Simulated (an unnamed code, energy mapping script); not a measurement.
## MnHO2 monolayer: exchange couplings from total energies (strain in the plane to area × 1.03)

How strongly do the moments of MnHO2 monolayer couple under PBE+U (2.8 eV)? The plan is to run several orders and fit a Heisenberg model.

Program: the unnamed code. Level of theory: PBE with U = 2.8 eV on Mn d, ortho-atomic projectors; plane waves, U on orthogonalised atomic orbitals unless named otherwise, collinear spin, no spin–orbit coupling. Results are calculated unless marked as measured.

### Step 1. The starting structure

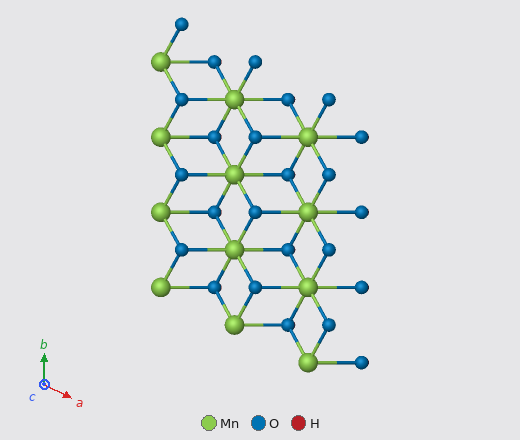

Start, viewed from above; manganese green, oxygen blue, hydrogen red. 3×4×1 cells are drawn.

The cell holds 4 atoms: 1 Mn, 2 O and 1 H. Its edges and angles: a = 3.224 Å, b = 2.931 Å, c = 18.055 Å, α = 90.0°, β = 90.0°, γ = 117.0°. It derives from MnHO2. one layer cut from the bulk crystal, unrelaxed, 15 A of vacuum. Vacuum lies along c.

The cell comes from a database of computed structures, and need not be the one that the compound takes in experiment.

This cell differs from the given one by: strain in the plane to area × 1.03. Atoms follow the cell and are not relaxed.

A Hubbard U penalises fractional filling of the shell. It raises the cost of virtual hops to the neighbours, so couplings that rest on such hops usually weaken.

### Step 2. Seed run in the crystal's own cell

A corrected shell can settle in several orbital fillings. One parallel run, with an occupation width a fifth wider than the orders use, therefore is to supply the occupation matrices. All orders start from them.

Input file input.yaml:

```yaml
crystal:
  lattice:
    - [3.2241505357, 5.89e-08, 0.0]
    - [-1.3323707608, 2.6108074712, 0.0]
    - [0.0, 0.0, 18.054585]
  atoms:
    - { symbol: Mn, position: [0.053683, 0.026841, 0.531876], spin: 4.5 }
    - { symbol: O, position: [0.779624, 0.3898115, 0.472568] }
    - { symbol: O, position: [0.336483, 0.668241, 0.584593] }
    - { symbol: H, position: [0.806098, 0.4030485, 0.415407] }
magnetization:
  spin_polarized: true
kpoints:
  mp_grid: { grid: [10, 10, 1] }
hamiltonian:
  xc: pbe
  hubbard:
    sites: [{ species: Mn, l: d, u_eff: 2.8 }]
    projectors: ortho-atomic
scf:
  occupations: { method: fermi_dirac, width: 0.048 }
output:
  eigenvalues: true
```

The run is started by

```
dft run input.yaml --threads 4 --pin off --max-ram 8192MiB --backend cpu --events-out ev --progress --plain --runs-dir out
```

Numbers of over 12 decimals in the logs are rounded to 6 here.

The program printed:

```text
Engine: dft, aarch64-unknown-linux-gnu
Pseudopotentials: kind: paw
Pseudopotential: Mn, paw, valence charge 15, recommended cutoff 420 eV (normal), Mn.paw
Pseudopotential: O, paw, valence charge 6, recommended cutoff 420 eV (normal), O.paw
Pseudopotential: H, paw, valence charge 1, recommended cutoff 420 eV (normal), H.paw
Functional definition: PBE
  parameter kappa = 0.804
  parameter beta = 0.066725
  exchange = pbe_x(kappa = kappa, mu = beta*pi^2/3)
  correlation = pbe_c(beta = beta)
Crystal: 4 atoms, lattice volume = 151.977 Å³
Basis set: ecut = 420 eV, 2985 PW (Γ)
Bands: 21, of which v1, the nominal top of the filled ones, is band 14 counted from 1 (13 counted from 0)
Symmetry: 2 space group operations
Space group: Cm (ITA 8), of the structure as read, at distance tolerance 5.3e-5 Å
Magnetic group: BNS 8.32 (UNI 39), of the structure as read, at distance tolerance 5.3e-5 Å
k-points: 31 of 100 (time reversal used)
Non-local potential: Mn, projectors of the file, l = 0: 3, l = 1: 2, l = 2: 3, l = 3: 1
Non-local potential: O, projectors of the file, l = 0: 2, l = 1: 2, l = 2: 1
Non-local potential: H, projectors of the file, l = 0: 2, l = 1: 1
PAW form: soft (Blöchl's): semilocal exchange-correlation on the pseudo side does not see the compensation charge
PAW one-centre angular grid: Mn, 590 points (default); XC on 64 Gauss nodes
PAW one-centre angular grid: O, 110 points (default); XC on 64 Gauss nodes
PAW one-centre angular grid: H, 110 points (default); XC on 64 Gauss nodes
Initial density: superposition of atomic densities (neutral atoms: chi_scale 0, normalization atom)
Starting moments: Σ|m| = 4.5 μB on 1 of 4 sites
Initial wavefunctions: pseudopotential atomic-orbital guess
Functional: x = pbe(κ = 0.804, μ = 0.219515), c = pbe(β = 0.066725)
SCF iter   1: F=—  HF=-5050.597385 eV  |F-HF|=—  |Δ(HF+E_count)|=         —  Δρ=4.89e-2 (↑4.89e-2 ↓4.44e-2)  dr2=1.36e1  dr2_m=4.14e-1  M=4.000 μB ∫|m|=4.244 μB  β_m=0.30  ethr=3.10e-3  ⟨swp⟩=7.0  Hψ=6997  notcnv=0
preconditioner: auto → none  [insulator: Δε(μ)=0.491 eV  Ē_g=14.402 eV  σ=0.048 eV  W_gap=0.98  n_scr=10 (ndim 8)  ℏωp=13.5 eV  f_vac=0.686  D(μ)=0.01/eV (n_scr^D=0)  ε∞_Penn≈1.9]
SCF iter   2: F=—  HF=-5048.511426 eV  |F-HF|=—  |Δ(HF+E_count)|=    2.09e0  Δρ=3.45e-2 (↑3.45e-2 ↓2.93e-2)  dr2=6.25e0  dr2_m=1.01e-1  M=4.000 μB ∫|m|=4.384 μB  β_m=1.00  ethr=3.10e-3  ⟨swp⟩=4.5  Hψ=3949  notcnv=0  defer=82
SCF iter   3: F=—  HF=-5048.214018 eV  |F-HF|=—  |Δ(HF+E_count)|=   2.97e-1  Δρ=1.95e-2 (↑1.95e-2 ↓1.32e-2)  dr2=1.67e0  dr2_m=5.81e-2  M=4.000 μB ∫|m|=4.293 μB  β_m=1.00  ethr=3.10e-3  ⟨swp⟩=3.4  Hψ=3273  notcnv=0  defer=78
[...]
SCF iter  18: F=—  HF=-5048.074295 eV  |F-HF|=—  |Δ(HF+E_count)|=   1.08e-4  Δρ=4.34e-4 (↑4.34e-4 ↓3.08e-4)  dr2=2.16e-5  dr2_m=1.85e-4  M=4.000 μB ∫|m|=4.219 μB  β_m=0.17  ethr=3.57e-7  ⟨swp⟩=2.1  Hψ=1722  notcnv=0  defer=71
SCF iter  19: F=—  HF=-5048.074464 eV  |F-HF|=—  |Δ(HF+E_count)|=   1.69e-4  Δρ=1.91e-4 (↑1.87e-4 ↓1.91e-4)  dr2=5.06e-7  dr2_m=4.97e-5  M=4.000 μB ∫|m|=4.213 μB  β_m=0.36  ethr=7.70e-8  ⟨swp⟩=2.1  Hψ=2223  notcnv=0  defer=71
SCF iter  20: F=—  HF=-5048.074510 eV  |F-HF|=—  |Δ(HF+E_count)|=   4.57e-5  Δρ=3.02e-5 (↑3.02e-5 ↓2.97e-5)  dr2=2.35e-7  dr2_m=1.08e-6  M=4.000 μB ∫|m|=4.207 μB  β_m=0.53  ethr=1.81e-9  ⟨swp⟩=3.5  Hψ=2853  notcnv=0  defer=71
SCF iter  21: F=—  HF=-5048.074511 eV  |F-HF|=—  |Δ(HF+E_count)|=   7.44e-7  Δρ=1.01e-5 (↑1.01e-5 ↓7.22e-6)  dr2=6.55e-8  dr2_m=9.67e-8  M=4.000 μB ∫|m|=4.207 μB  β_m=0.56  ethr=3.57e-10  ⟨swp⟩=7.7  Hψ=6303  notcnv=0
SCF iter  22: F=-5048.074511 eV  HF=-5048.074511 eV  |F-HF|=2.56e-8  |Δ(HF+E_count)|=   1.03e-7  Δρ=5.33e-6 (↑4.63e-6 ↓5.33e-6)  dr2=4.28e-8  dr2_m=2.55e-8  M=4.000 μB ∫|m|=4.207 μB  ethr=2.34e-10  ⟨swp⟩=3.7  Hψ=4004  notcnv=0
SCF 1 converged in 22 iterations: F = -5048.074511 eV  dr2 = 4.28e-8
[...]
SCF converged after 22 iterations
Magnetization: 3.9995 μB (15.9998 up, 12.0002 down)
Absolute magnetization: 4.2167 μB (∫|ρ↑−ρ↓|, with the PAW one-centre terms)
Spin contamination: 0.0874 ħ² per cell (⟨S²⟩ above its minimum at these occupations)
Per-site moments (μB) at R_I (Å): [(3.352670, 0.794890), (0.014379, 0.426861), (-0.026296, 0.794890), (0.00541894, 0.426861)]
Free energy (F): -5048.074511 eV
Harris-Foulkes:  -5048.074511 eV  (|F-HF|=2.56e-8)
Internal energy: -5048.074042 eV  (E = F + TS)
E sigma→0 (E₀):  -5048.074276 eV
Entropy (-TS):   -0.000469 eV (-0.117 meV/atom)
Fermi energy:    -0.886775 eV
--- Per-component energies (eV) ---
  E_band       = -632.888934
  E_kinetic    = 658.798983
  E_local      = -20496.190102  (includes V_loc(G=0)·N_el)
  E_nonlocal   = 343.788843
  E_hartree    = 9788.591816
  E_xc         = -266.995705
  E_vxc        = -340.993366  (∫ρ·V_xc dr)
  E_hubbard    = 1.153313  (on-site DFT+U / exact-exchange correction)
  E_vhub       = -4.938191  (the Hubbard potential's part of the band-sum identity)
  E_paw        = -1617.465552  (= ΣΔE_a)
  E_vpaw       = -370.525086  (= ΣTr[D̂ρ^β])
  E_aug_tail   = 0.003689  (compensation charges beyond the density's cutoff)
  E_ewald      = 6540.240672
  E_smearing   = -0.000469  (= −TS)
  E_closure    = 0.000000  (closes the sum)
  Σ components = -5048.074511   (vs F -5048.074511, Δ=0.00e0)
--- Band table (eV; the first three rows and the last of 62) ---
  k-point 0 ↑: bands = [... 10 lower, -5.2762, -5.2711, -4.1142, -3.8288, -2.6582, -1.0048, -0.7620, 0.6355, ... 3 higher]
  k-point 1 ↑: bands = [... 10 lower, -5.4878, -5.3694, -4.1530, -3.8265, -2.5372, -1.1240, -0.5812, 0.4112, ... 3 higher]
  k-point 2 ↑: bands = [... 10 lower, -5.9010, -5.4621, -4.2220, -3.6971, -2.4963, -1.4358, -0.3573, 0.3592, ... 3 higher]
  k-point 30 ↓: bands = [... 10 lower, -4.0506, -3.3795, 1.0024, 1.8032, 1.8976, 1.9379, 2.7519, 2.8560, ... 3 higher]
Occupation matrices written to <dir>
```

Wall time 10 s (4 threads of Arm Neoverse V1, shared host); peak memory 0.49 GiB.

The column dr2 measures how far the density is from self-consistency, as an energy; F and HF (Harris–Foulkes) agree once it is small.

Read from the output:

| Quantity | Value |
| --- | --- |
| final state | ferromagnetic |
| electrons in the corrected shells | 5.175 e |
| largest moment | 3.353 μB |

### Step 3. Parallel start in cell A (8 atoms)

The parallel order is the zero of energy for this cell and mesh.

Input file input.yaml:

```yaml
crystal:
  lattice:
    - [3.2241505357, 5.89e-08, 0.0]
    - [-2.6647415216, 5.2216149424, 0.0]
    - [0.0, 0.0, 18.054585]
  atoms:
    - { symbol: Mn, position: [0.053683, 0.0134205, 0.531876], spin: 4.5 }
    - { symbol: Mn, position: [0.053683, 0.5134205, 0.531876], spin: 4.5 }
    - { symbol: O, position: [0.779624, 0.19490575, 0.472568] }
    - { symbol: O, position: [0.779624, 0.69490575, 0.472568] }
    - { symbol: O, position: [0.336483, 0.3341205, 0.584593] }
    - { symbol: O, position: [0.336483, 0.8341205, 0.584593] }
    - { symbol: H, position: [0.806098, 0.20152425, 0.415407] }
    - { symbol: H, position: [0.806098, 0.70152425, 0.415407] }
magnetization:
  spin_polarized: true
kpoints:
  mp_grid: { grid: [9, 5, 1] }
hamiltonian:
  xc: pbe
  hubbard:
    sites:
      - { species: Mn, l: d, u_eff: 2.8 }
      - { site: 0, l: d, u_eff: 2.8, starting_ns: [{ spin: up, occupation_matrix: mn1_major }, { spin: down, occupation_matrix: mn1_minor }] }
      - { site: 1, l: d, u_eff: 2.8, starting_ns: [{ spin: up, occupation_matrix: mn1_major }, { spin: down, occupation_matrix: mn1_minor }] }
    projectors: ortho-atomic
    occupation_matrices:
      mn1_major:
        matrix:
          - [0.995, -0.001, -0.001, -0.002, -0.003]
          - [-0.001, 0.929, 0.108, 0.075, -0.062]
          - [-0.001, 0.108, 0.773, -0.156, 0.109]
          - [-0.002, 0.075, -0.156, 0.886, 0.073]
          - [-0.003, -0.062, 0.109, 0.073, 0.934]
      mn1_minor:
        matrix:
          - [0.076, -0.01, -0.005, 0.006, 0.008]
          - [-0.01, 0.123, -0.039, -0.019, 0.05]
          - [-0.005, -0.039, 0.179, 0.079, -0.039]
          - [0.006, -0.019, 0.079, 0.145, -0.015]
          - [0.008, 0.05, -0.039, -0.015, 0.135]
scf:
  occupations: { method: fermi_dirac, width: 0.04 }
output:
  eigenvalues: true
```

The program printed:

```text
[...]
Crystal: 8 atoms, lattice volume = 303.954 Å³
Basis set: ecut = 420 eV, 5953 PW (Γ)
Bands: 41, of which v1, the nominal top of the filled ones, is band 28 counted from 1 (27 counted from 0)
Symmetry: 2 space group operations
[...]
k-points: 23 of 45 (time reversal used)
[...]
Starting moments: Σ|m| = 9 μB on 2 of 8 sites
[...]
SCF iter   1: F=—  HF=-10102.023894 eV  |F-HF|=—  |Δ(HF+E_count)|=         —  Δρ=5.41e-2 (↑5.41e-2 ↓4.36e-2)  dr2=2.91e1  dr2_m=1.05e0  M=8.000 μB ∫|m|=8.248 μB  β_m=0.30  ethr=3.10e-3  ⟨swp⟩=8.1  Hψ=8639  notcnv=0  defer=8
[...]
spin=Collinear: Resta preconditioning applied to the charge; magnetization (m = ρ↑ − ρ↓) channel mixes plain (no charge-response kernel on spin).
SCF iter   2: F=—  HF=-10096.535453 eV  |F-HF|=—  |Δ(HF+E_count)|=    5.49e0  Δρ=2.18e-2 (↑2.16e-2 ↓2.18e-2)  dr2=3.99e0  dr2_m=2.33e-1  M=8.000 μB ∫|m|=8.486 μB  β_m=0.30  ethr=3.10e-3  ⟨swp⟩=4.2  Hψ=4859  notcnv=0  defer=187
[...]
SCF iter   7: F=—  HF=-10096.126944 eV  |F-HF|=—  |Δ(HF+E_count)|=   2.05e-2  Δρ=2.51e-3 (↑2.51e-3 ↓2.38e-3)  dr2=2.28e-3  dr2_m=1.65e-2  M=8.000 μB ∫|m|=8.438 μB  β_m=0.30  ethr=4.10e-6  ⟨swp⟩=2.1  Hψ=3404  notcnv=0  defer=158
[...]
spin-set hold released at iteration 7 (site moments contracting): the magnetisation degrees of freedom join the quasi-Newton model from the next iteration; the mixer history was flushed
SCF iter   8: F=—  HF=-10096.137013 eV  |F-HF|=—  |Δ(HF+E_count)|=   1.01e-2  Δρ=1.86e-3 (↑1.77e-3 ↓1.86e-3)  dr2=3.86e-4  dr2_m=9.07e-3  M=7.999 μB ∫|m|=8.439 μB  β_m=0.63  ethr=4.08e-6  ⟨swp⟩=2.1  Hψ=3082  notcnv=0  defer=158
[...]
SCF iter  15: F=-10096.149003 eV  HF=-10096.149003 eV  |F-HF|=4.67e-8  |Δ(HF+E_count)|=   3.65e-7  Δρ=3.05e-6 (↑3.05e-6 ↓2.31e-6)  dr2=5.64e-8  dr2_m=4.38e-9  M=8.000 μB ∫|m|=8.415 μB  ethr=1.79e-10  ⟨swp⟩=16.0  Hψ=8968  notcnv=0
SCF 1 converged in 15 iterations: F = -10096.149003 eV  dr2 = 5.64e-8
[...]
SCF converged after 15 iterations
Magnetization: 7.9995 μB (31.9998 up, 24.0002 down)
Absolute magnetization: 8.4337 μB (∫|ρ↑−ρ↓|, with the PAW one-centre terms)
[...]
Per-site moments (μB) at R_I (Å): [(3.352711, 0.794890), (3.352711, 0.794890), (0.014379, 0.426861), (0.014379, 0.426861), (-0.026111, 0.794890), (-0.026111, 0.794890), (0.0054195, 0.426861), (0.0054195, 0.426861)]
Free energy (F): -10096.149003 eV
[...]
Internal energy: -10096.148534 eV  (E = F + TS)
E sigma→0 (E₀):  -10096.148768 eV
Entropy (-TS):   -0.000469 eV (-0.059 meV/atom)
Fermi energy:    -0.884127 eV
[...]
--- Specified on-site occupations, and those of the state reported ---
  electrons in the specified blocks: 10.3500 specified, 10.3498 found
  site 0 (l=d) ↑: largest change of an orbital's occupation 0.0010; electrons 4.5170 specified, 4.5174 found; spectral distance 0.0007
[...]
site 0 (l=d) ↓: largest change of an orbital's occupation 0.0008; electrons 0.6580 specified, 0.6575 found; spectral distance 0.0006
[...]
--- Band table (eV; the first three rows and the last of 46) ---
  k-point 0 ↑: bands = [... 24 lower, -4.9641, -4.5594, -4.1120, -3.8263, -3.2777, -2.6555, -1.6188, -1.0022, ... 9 higher]
  k-point 1 ↑: bands = [... 24 lower, -4.4527, -4.1506, -4.1332, -3.8241, -3.2231, -2.5344, -1.6275, -1.1213, ... 9 higher]
  k-point 2 ↑: bands = [... 24 lower, -4.2193, -4.1788, -3.7864, -3.6947, -2.8545, -2.4935, -1.6167, -1.4331, ... 9 higher]
  k-point 22 ↓: bands = [... 24 lower, 1.0211, 1.1774, 1.4328, 1.5414, 1.7946, 1.8066, 1.8766, 2.0857, ... 9 higher]
Occupation matrices written to <dir>
```

Run time: 20 s. Hardware: 4 threads; peak memory 0.89 GiB.

Spin moment in the sphere by atom:

```
atom  spin moment in the sphere (μB)
 Mn1                            3.35
 Mn2                            3.35
  O3                            0.01
  O4                            0.01
  O5                           -0.03
  O6                           -0.03
  H7                            0.01
  H8                            0.01
```

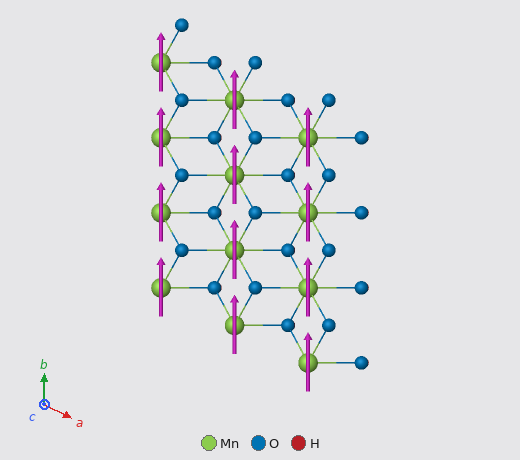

Spin moment in the sphere as arrows, the longest 3.35 μB. Up and down stand for the sign. Arrows give size and sign along the axis of quantisation, drawn up and down the page. 3×2×1 cells are drawn.

The run ends ferromagnetic.

### Step 4. Run 2 (compensated +−; cell A, 8 atoms)

This order reverses 2 of the 2 neighbours at 2.93 Å, 2 of the 4 neighbours at 3.22 Å and 2 of the 4 neighbours at 5.25 Å, counted for an average magnetic atom.

input.yaml: that of step 3 with these lines changed.

```diff
@@ -7,3 +7,3 @@
     - { symbol: Mn, position: [0.053683, 0.0134205, 0.531876], spin: 4.5 }
-    - { symbol: Mn, position: [0.053683, 0.5134205, 0.531876], spin: 4.5 }
+    - { symbol: Mn, position: [0.053683, 0.5134205, 0.531876], spin: -4.5 }
     - { symbol: O, position: [0.779624, 0.19490575, 0.472568] }
@@ -24,3 +24,3 @@
       - { site: 0, l: d, u_eff: 2.8, starting_ns: [{ spin: up, occupation_matrix: mn1_major }, { spin: down, occupation_matrix: mn1_minor }] }
-      - { site: 1, l: d, u_eff: 2.8, starting_ns: [{ spin: up, occupation_matrix: mn1_major }, { spin: down, occupation_matrix: mn1_minor }] }
+      - { site: 1, l: d, u_eff: 2.8, starting_ns: [{ spin: up, occupation_matrix: mn1_minor }, { spin: down, occupation_matrix: mn1_major }] }
     projectors: ortho-atomic
```

The program printed:

```text
[...]
Crystal: 8 atoms, lattice volume = 303.954 Å³
Basis set: ecut = 420 eV, 5953 PW (Γ)
Bands: 41, of which v1, the nominal top of the filled ones, is band 28 counted from 1 (27 counted from 0)
Symmetry: 1 space group operations
[...]
k-points: 23 of 45 (time reversal used)
[...]
Starting moments: Σ|m| = 9 μB on 2 of 8 sites
Starting magnetic order: antiferromagnet; a translation exchanges its spin sublattices: spin-degenerate at every k-point
[...]
SCF iter   1: F=—  HF=-10102.076957 eV  |F-HF|=—  |Δ(HF+E_count)|=         —  Δρ=4.92e-2 (↑4.92e-2 ↓4.92e-2)  dr2=2.91e1  dr2_m=1.07e0  M=0.000 μB ∫|m|=8.179 μB  β_m=0.30  ethr=3.10e-3  ⟨swp⟩=6.9  Hψ=4109  notcnv=0  defer=56
[...]
SCF iter  15: F=-10096.170842 eV  HF=-10096.170842 eV  |F-HF|=1.80e-8  |Δ(HF+E_count)|=   1.65e-7  Δρ=2.60e-6 (↑2.60e-6 ↓2.60e-6)  dr2=3.09e-8  dr2_m=1.07e-8  M=0.000 μB ∫|m|=8.193 μB  ethr=1.79e-10  ⟨swp⟩=16.1  Hψ=4422  notcnv=0
SCF 1 converged in 15 iterations: F = -10096.170842 eV  dr2 = 3.09e-8
[...]
SCF converged after 15 iterations
Magnetization: 0.0000 μB (28.0000 up, 28.0000 down)
Absolute magnetization: 8.2112 μB (∫|ρ↑−ρ↓|, with the PAW one-centre terms)
[...]
Per-site moments (μB) at R_I (Å): [(3.288535, 0.794890), (-3.288535, 0.794890), (0.013027, 0.426861), (-0.013027, 0.426861), (-0.052275, 0.794890), (0.052275, 0.794890), (0.00115051, 0.426861), (-0.00115051, 0.426861)]
Free energy (F): -10096.170842 eV
[...]
Internal energy: -10096.170839 eV  (E = F + TS)
E sigma→0 (E₀):  -10096.170840 eV
Entropy (-TS):   -0.000004 eV (-0.000 meV/atom)
Fermi energy:    -1.157387 eV
[...]
--- Specified on-site occupations, and those of the state reported ---
  electrons in the specified blocks: 10.3500 specified, 10.3850 found
[...]
--- Band table (eV; the first three rows and the last of 46) ---
  k-point 0 ↑: bands = [... 24 lower, -3.5244, -3.0984, -2.9064, -1.5900, -0.7815, 0.1223, 1.2590, 1.4651, ... 9 higher]
  k-point 1 ↑: bands = [... 24 lower, -3.4580, -2.9833, -2.8043, -1.5918, -0.5879, -0.0232, 1.2501, 1.5448, ... 9 higher]
  k-point 2 ↑: bands = [... 24 lower, -3.3730, -2.8660, -2.5858, -1.6501, -0.4276, 0.0834, 0.9358, 1.2766, ... 9 higher]
  k-point 22 ↓: bands = [... 24 lower, -3.8824, -3.1454, -2.6731, -2.1614, -0.0757, 1.3336, 1.5420, 1.6935, ... 9 higher]
Occupation matrices written to <dir>
```

Run time: 10 s. Hardware: 4 threads; peak memory 0.87 GiB; 41 s of CPU time.

Spin moment in the sphere by atom:

```
atom  spin moment in the sphere (μB)
 Mn1                            3.29
 Mn2                           -3.29
  O3                            0.01
  O4                           -0.01
  O5                           -0.05
  O6                            0.05
  H7                            0.00
  H8                            0.00
```

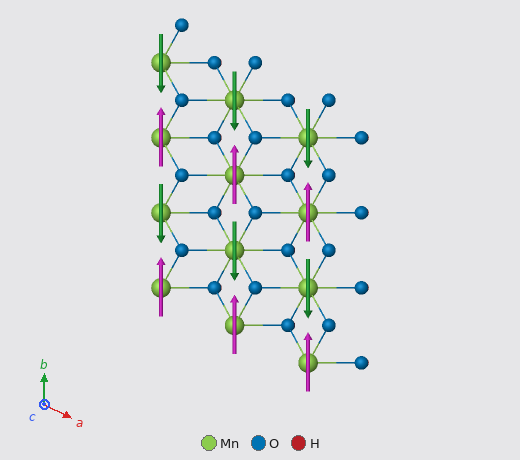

Spin moment in the sphere as arrows, the longest 3.29 μB. Up and down stand for the sign. Arrows give size and sign along the axis of quantisation, drawn up and down the page. The two directions have two colours. 3×2×1 cells are drawn.

The run ends antiferromagnetic, 11.04 meV a magnetic atom below the parallel order of its cell.

[end of part 1 of 2]

[Logs and program files are shortened in this print: banners, set-up blocks, solver, clock and traceback lines can be left out without a mark of their own.]

[Logs are printed without paths, hosts, clocks, repeated set-up lines and the standing remarks that a program may print on its own settings, such as how far it seeks lower states.]

[Hosts, paths, dates, database ids (printed as entryN), source tags and the programs' standing remarks are cut or masked in the printed files.]

[Where a cell is said to come from a database of computed structures, the database is the Materials Project.]
